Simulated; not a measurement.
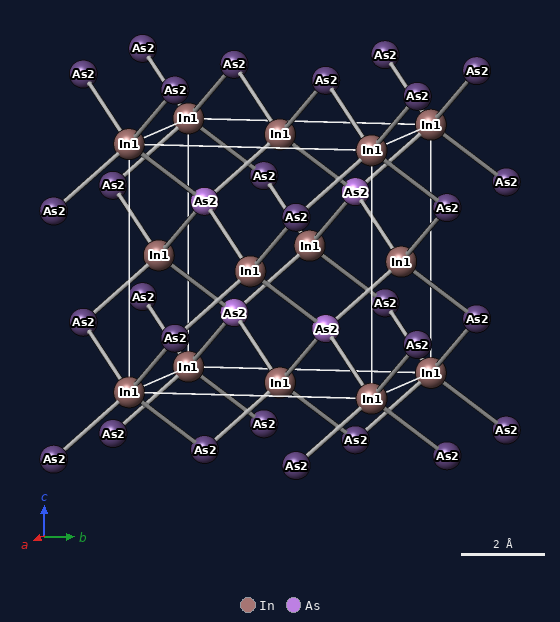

Figure 1. The structure (ball-and-stick view of the cell 4 times as large as that of the calculation, set on its symmetry axes, seen slightly off an axis; neighbours outside the cell are drawn fainter; atoms are numbered from 1 in the order of the input). Near neighbours in the crystal (not all of them lie inside the picture): In has 4 As at 2.61 Å; As has 4 In at 2.61 Å.

# Single-point calculation of InAs

- system: InAs (2 atoms in the cell)
- method: DFT PBE, spin-orbit coupling, plane waves, PAW; levels and slopes on a dense k mesh at the converged density

The structure derives from an entry of the Crystallography Open Database. Figures and captions count atoms from 1; the log counts them from 0 in places.

Log:
```
Engine: dft, aarch64-unknown-linux-gnu
Pseudopotentials: kind: paw_fr
Pseudopotential: In, paw_fr, valence charge 13, recommended cutoff 420 eV (normal), In.paw#standard-fr
Pseudopotential: As, paw_fr, valence charge 15, recommended cutoff 420 eV (normal), As.paw#standard-fr
Functional definition: PBE
  parameter kappa = 0.804
  parameter beta = 0.06672455060314922
  exchange = pbe_x(kappa = kappa, mu = beta*pi^2/3)
  correlation = pbe_c(beta = beta)
non-collinear run that drives no moment, with spin-orbit: no starting moment large enough to seed its density (crystal.atoms[].spin), no starting occupations that ask for one, no magnetisation constraint and no magnetic field, so the semilocal B_xc is pinned to zero
Crystal: 2 atoms, lattice volume = 54.978 Å³
Basis set: ecut = 420 eV, 1067 PW (Γ), exchange–correlation on 60×60×60 points (8 copies of the dense FFT grid, shifted against one another)
Bands: 36, of which v1, the nominal top of the filled ones, is band 28 counted from 1 (27 counted from 0)
Symmetry: 24 space group operations + 24 with time reversal
Magnetic group: BNS 216.75 (UNI 1577), of the structure as read, at distance tolerance 3.8e-5 Å
k-points: 72 of 1728 (time reversal used)
Projection manifold: j_resolved (fully-relativistic pseudo-atomic orbitals)
Non-local potential: In, projectors of the file, l = 0: 2, l = 1: 4, l = 2: 4, l = 3: 4
Non-local potential: As, projectors of the file, l = 0: 2, l = 1: 4, l = 2: 6, l = 3: 2
PAW form: soft (Blöchl's): semilocal exchange-correlation on the pseudo side does not see the compensation charge
PAW one-centre angular grid: In, 590 points (default); XC on 64 Gauss nodes
PAW one-centre angular grid: As, 590 points (default); XC on 64 Gauss nodes
Initial density: superposition of atomic densities (chi_scale 0.1, normalization cell, long waves kept (reshape's long-wave potential 0.00 eV rms))
Initial wavefunctions: pseudopotential atomic-orbital guess
Functional: x = pbe(κ = 0.804, μ = 0.2195149727645171), c = pbe(β = 0.06672455060314922)
SCF iter   1: F=—  HF=-10456.526697 eV  |F-HF|=—  |Δ(HF+E_count)|=         —  Δρ=2.98e-2  dr2=3.84e-1  dr2_m=0.00e0 (ungated)  ethr=3.10e-3  |M|=0.00e0 ∫|m|=0.00e0 μB  |m|>n=0.0e0 m-floor=0.0e0 τ_xc=0.0e0  β_m=0.30  ⟨swp⟩=8.7  Hψ=13144  notcnv=0  defer=11
preconditioner: auto → none  [insulator: Δε(μ)=0.767 eV  Ē_g=14.816 eV  σ=0.050 eV  W_gap=0.52  n_scr=14 (ndim 8)  ℏωp=21.2 eV  f_vac=0.006  D(μ)=0.03/eV (n_scr^D=0)  ε∞_Penn≈3.1]
SCF iter   2: F=—  HF=-10456.487002 eV  |F-HF|=—  |Δ(HF+E_count)|=   3.97e-2  Δρ=1.97e-2  dr2=1.61e-1  dr2_m=0.00e0 (ungated)  ethr=1.37e-3  |M|=0.00e0 ∫|m|=0.00e0 μB  |m|>n=0.0e0 m-floor=0.0e0 τ_xc=0.0e0  β_m=0.58  ⟨swp⟩=1.0  Hψ=3169  notcnv=0  defer=63
SCF iter   3: F=—  HF=-10456.468763 eV  |F-HF|=—  |Δ(HF+E_count)|=   1.82e-2  Δρ=2.47e-3  dr2=1.64e-3  dr2_m=0.00e0 (ungated)  ethr=5.77e-4  |M|=0.00e0 ∫|m|=0.00e0 μB  |m|>n=0.0e0 m-floor=0.0e0 τ_xc=0.0e0  β_m=0.57  ⟨swp⟩=3.0  Hψ=4722  notcnv=0  defer=232
SCF iter   4: F=—  HF=-10456.468463 eV  |F-HF|=—  |Δ(HF+E_count)|=   3.00e-4  Δρ=5.96e-4  dr2=8.05e-5  dr2_m=0.00e0 (ungated)  ethr=5.86e-6  |M|=0.00e0 ∫|m|=0.00e0 μB  |m|>n=0.0e0 m-floor=0.0e0 τ_xc=0.0e0  β_m=0.60  ⟨swp⟩=2.0  Hψ=4378  notcnv=0  defer=232
SCF iter   5: F=—  HF=-10456.468524 eV  |F-HF|=—  |Δ(HF+E_count)|=   6.09e-5  Δρ=1.82e-4  dr2=7.68e-6  dr2_m=0.00e0 (ungated)  ethr=2.87e-7  |M|=0.00e0 ∫|m|=0.00e0 μB  |m|>n=0.0e0 m-floor=0.0e0 τ_xc=0.0e0  β_m=0.74  ⟨swp⟩=2.0  Hψ=2770  notcnv=0  defer=232
SCF iter   6: F=—  HF=-10456.468534 eV  |F-HF|=—  |Δ(HF+E_count)|=   9.51e-6  Δρ=1.76e-5  dr2=1.03e-7  dr2_m=0.00e0 (ungated)  ethr=2.74e-8  |M|=0.00e0 ∫|m|=0.00e0 μB  |m|>n=0.0e0 m-floor=0.0e0 τ_xc=0.0e0  β_m=0.82  ⟨swp⟩=2.0  Hψ=2938  notcnv=0  defer=232
SCF iter   7: F=—  HF=-10456.468533 eV  |F-HF|=—  |Δ(HF+E_count)|=   8.17e-7  Δρ=2.34e-6  dr2=4.56e-9  dr2_m=0.00e0 (ungated)  ethr=3.67e-10  |M|=0.00e0 ∫|m|=0.00e0 μB  |m|>n=0.0e0 m-floor=0.0e0 τ_xc=0.0e0  β_m=0.76  ⟨swp⟩=3.0  Hψ=4415  notcnv=0  defer=232
SCF iter   8: F=—  HF=-10456.468533 eV  |F-HF|=—  |Δ(HF+E_count)|=   1.46e-9  Δρ=1.55e-6  dr2=1.48e-9  dr2_m=0.00e0 (ungated)  ethr=1.63e-11  |M|=0.00e0 ∫|m|=0.00e0 μB  |m|>n=0.0e0 m-floor=0.0e0 τ_xc=0.0e0  β_m=0.70  ⟨swp⟩=2.0  Hψ=4378  notcnv=0  defer=232
SCF iter   9: F=—  HF=-10456.468533 eV  |F-HF|=—  |Δ(HF+E_count)|=  1.42e-10  Δρ=2.69e-7  dr2=4.32e-11  dr2_m=0.00e0 (ungated)  ethr=5.30e-12  |M|=0.00e0 ∫|m|=0.00e0 μB  |m|>n=0.0e0 m-floor=0.0e0 τ_xc=0.0e0  β_m=0.84  ⟨swp⟩=2.0  Hψ=3658  notcnv=0  defer=232
SCF iter  10: F=-10456.468533 eV  HF=-10456.468533 eV  |F-HF|=3.64e-12  |Δ(HF+E_count)|=  1.09e-11  Δρ=3.63e-8  dr2=8.18e-13  dr2_m=0.00e0 (ungated)  ethr=1.00e-12  |M|=0.00e0 ∫|m|=0.00e0 μB  |m|>n=0.0e0 m-floor=0.0e0 τ_xc=0.0e0  ⟨swp⟩=10.8  Hψ=12274  notcnv=0
SCF 1 converged in 10 iterations: F = -10456.468533 eV  dr2 = 8.18e-13
  greatest PAW one-centre occupation: 0.999 electrons in one spin orbital (limit 2), on the As atom at site 1 (counted from 0), in its partial waves of l = 2
```

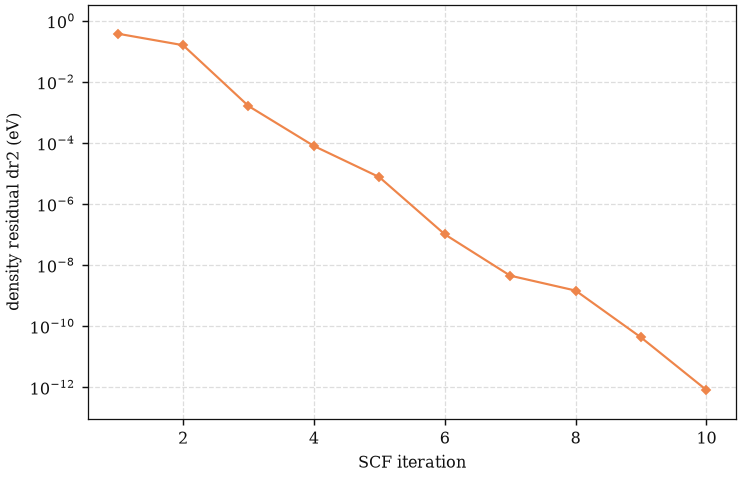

Figure 2. Convergence of the self-consistent field: density residual dr2 against the SCF iteration. The residual falls at every step.

```
NSCF: frozen V_eff on 624 k-points
SCF converged after 10 iterations
Magnetization: |M| = 0.0000 μB,  M = (+0.0000, +0.0000, +0.0000) μB
Absolute magnetization: 0.0000 μB (∫|m|)
  site 0: m = (+0.0000, +0.0000, +0.0000) μB, |m| = 0.0000 μB  (R = 1.08 Å)
  site 1: m = (+0.0000, +0.0000, +0.0000) μB, |m| = 0.0000 μB  (R = 1.08 Å)
Free energy (F): -10456.468533 eV
Harris-Foulkes:  -10456.468533 eV  (|F-HF|=3.64e-12)
Internal energy: -10456.468496 eV  (E = F + TS)
E sigma→0 (E₀):  -10456.468514 eV
Entropy (-TS):   -0.000037 eV (-0.018 meV/atom)
Fermi energy:    8.033979 eV
--- Per-component energies (eV) ---
  E_band       = -309.842327
  E_kinetic    = 347.469515
  E_local      = -3267.446974  (includes V_loc(G=0)·N_el)
  E_nonlocal   = -302.916919
  E_hartree    = 1582.395379
  E_xc         = -294.891610
  E_vxc        = -179.032873  (∫ρ·V_xc dr)
  E_paw        = -5993.278504  (= ΣΔE_a)
  E_vpaw       = -72.705862  (= ΣTr[D̂ρ^β])
  E_aug_tail   = 0.000035  (compensation charges beyond the density's cutoff)
  E_ewald      = -2527.799418
  E_smearing   = -0.000037  (= −TS)
  E_closure    = 0.000000  (closes the sum)
  Σ components = -10456.468533   (vs F -10456.468533, Δ=0.00e0)
--- Forces (eV/Å), atoms counted from 1 ---
  atom   1  In    -0.00000000     0.00000000    -0.00000000
  atom   2  As     0.00000000    -0.00000000     0.00000000
  max |Σ_I F_I| component: 2.37e-16 eV/Å
--- Stress (GPa, compression-positive) ---
        4.216007      -0.000000      -0.000000
        0.000000       4.216007       0.000000
        0.000000       0.000000       4.216007
  P = ⅓ Tr σ = 4.2160 GPa (42.160 kbar)
--- Band table (eV; the first three rows and the last of 72) ---
  k-point 0: bands = ["-27.4869", "-27.4869", "-27.4869", "-27.4869", "-26.7633", "-26.7633", "-26.7582", "-26.7582", "-26.7582", "-26.7582", "-6.9252", "-6.9252", "-6.9252", "-6.9252", "-6.1344", "-6.1344", "-6.0463", "-6.0463", "-6.0463", "-6.0463", "-3.9777", "-3.9777", "7.6835", "7.6835", "7.7534", "7.7534", "8.0324", "8.0324", "8.0324", "8.0324", "11.5203", "11.5203", "11.9892", "11.9892", "11.9892", "11.9892"]
  k-point 1: bands = ["-27.4869", "-27.4868", "-27.4868", "-27.4868", "-26.7633", "-26.7633", "-26.7583", "-26.7582", "-26.7582", "-26.7582", "-6.9271", "-6.9270", "-6.9270", "-6.9220", "-6.1363", "-6.1363", "-6.0500", "-6.0500", "-6.0472", "-6.0410", "-3.9040", "-3.9040", "6.6514", "6.6514", "7.7043", "7.7043", "7.9376", "7.9449", "8.7641", "8.7641", "11.6534", "11.6534", "12.0291", "12.0291", "12.1241", "12.1243"]
  k-point 2: bands = ["-27.4869", "-27.4868", "-27.4868", "-27.4868", "-26.7632", "-26.7632", "-26.7583", "-26.7583", "-26.7582", "-26.7581", "-6.9322", "-6.9322", "-6.9274", "-6.9186", "-6.1412", "-6.1412", "-6.0592", "-6.0592", "-6.0434", "-6.0327", "-3.6911", "-3.6911", "5.4133", "5.4133", "7.4783", "7.4783", "7.7139", "7.7254", "9.1820", "9.1820", "12.0628", "12.0628", "12.3217", "12.3217", "12.4291", "12.4306"]
  k-point 71: bands = ["-27.4868", "-27.4868", "-27.4867", "-27.4865", "-26.7630", "-26.7630", "-26.7582", "-26.7580", "-26.7580", "-26.7580", "-7.0203", "-6.9491", "-6.8922", "-6.8802", "-6.2558", "-6.0999", "-6.0653", "-6.0482", "-6.0219", "-6.0160", "-1.8935", "-1.8884", "2.1845", "2.2425", "4.8949", "4.9609", "4.9948", "5.0923", "12.0526", "12.2183", "12.2339", "12.2509", "12.7973", "13.0564", "14.0024", "14.0334"]
--- Fermi surface from the table of eigenstates not read: on its mesh, or on one of the eight of every second point, the electrons fill whole bands (an insulator's do; a metal wants a denser output.eigenstates.nscf_kmesh) ---
```

The run was set up as follows.

Input:
```yaml
crystal:
  lattice:
    - [0.0, 3.018, 3.018]
    - [3.018, 0.0, 3.018]
    - [3.018, 3.018, 0.0]
  atoms:
    - { symbol: In, position: [0.0, 0.0, 0.0] }
    - { symbol: As, position: [0.75, 0.75, 0.75] }
basis:
  ecutwfc: 420
kpoints:
  mp_grid: { grid: [12, 12, 12] }
hamiltonian:
  xc: pbe
scf:
  occupations: { method: gaussian, width: 0.05 }
output:
  forces: true
  eigenvalues: true
  eigenstates:
    nscf_kmesh: { grid: [28, 28, 28] }
    top_band: c12
    de_dk: true
    localisation: true
  stress: true
checkpoint:
  write: ck
  compress: false
  write_wavefunctions: false
  write_every: 100000
magnetization:
  noncollinear: true
  spin_orbit: true
```

Launch command:
```bash
dft run input.yaml --threads 1 --pin off --max-ram 3072MiB --backend cpu --events-out ev --progress --plain --runs-dir out
```

Results in brief:

| quantity | value |
| --- | --- |
| outcome | converged |
| space group (tolerance 0.01 Å) | F-43m (216) |
| electrons treated | 28 |
| free energy | −10456.4685 eV |
| Fermi energy | 8.034 eV |
| net moment of the cell | 0.00 μB |
| integrated absolute moment | 0.00 μB |
| pressure | 4.22 GPa |
| largest force (length of the vector) | under 0.001 eV/Å |
| hardware | 1 thread of Arm Neoverse N1, 54 GiB of memory available, shared host |
| wall time | 10 min |
| peak memory | 1.3 GiB |
